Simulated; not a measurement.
# Atoms in SnTe

SnTe in the cubic space group Fm3̄m, with a = 6.288 Å. Cell and atoms were relaxed with PBEsol.

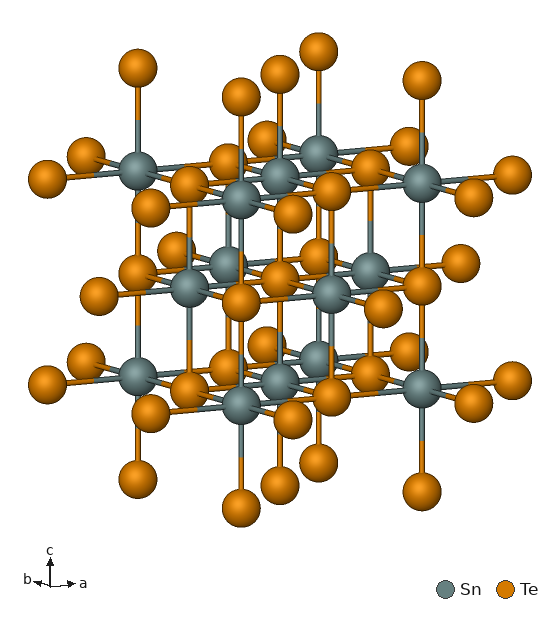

Atoms beyond the cell are drawn where they complete the neighbours of those inside.

## Exercises

1. How many Te atoms surround each Sn, and how are they arranged?
2. And seen from Te: to which atoms is it bound?
3. Which formula do these two numbers give?

## Answers

1. Six Te, at the corners of a regular octahedron, 3.14 Å away.
2. To six Sn.
3. Each Sn has 6 bonds to Te and each Te has 6 to Sn, so there is 6/6 = 1 Te for each Sn: SnTe.

Measured cost: 3.2 s on 4 threads of Arm Neoverse V2, shared host (cell relaxation, PBEsol, SnTe, 2 atoms, k-mesh 10×10×10, cutoff 420 eV).
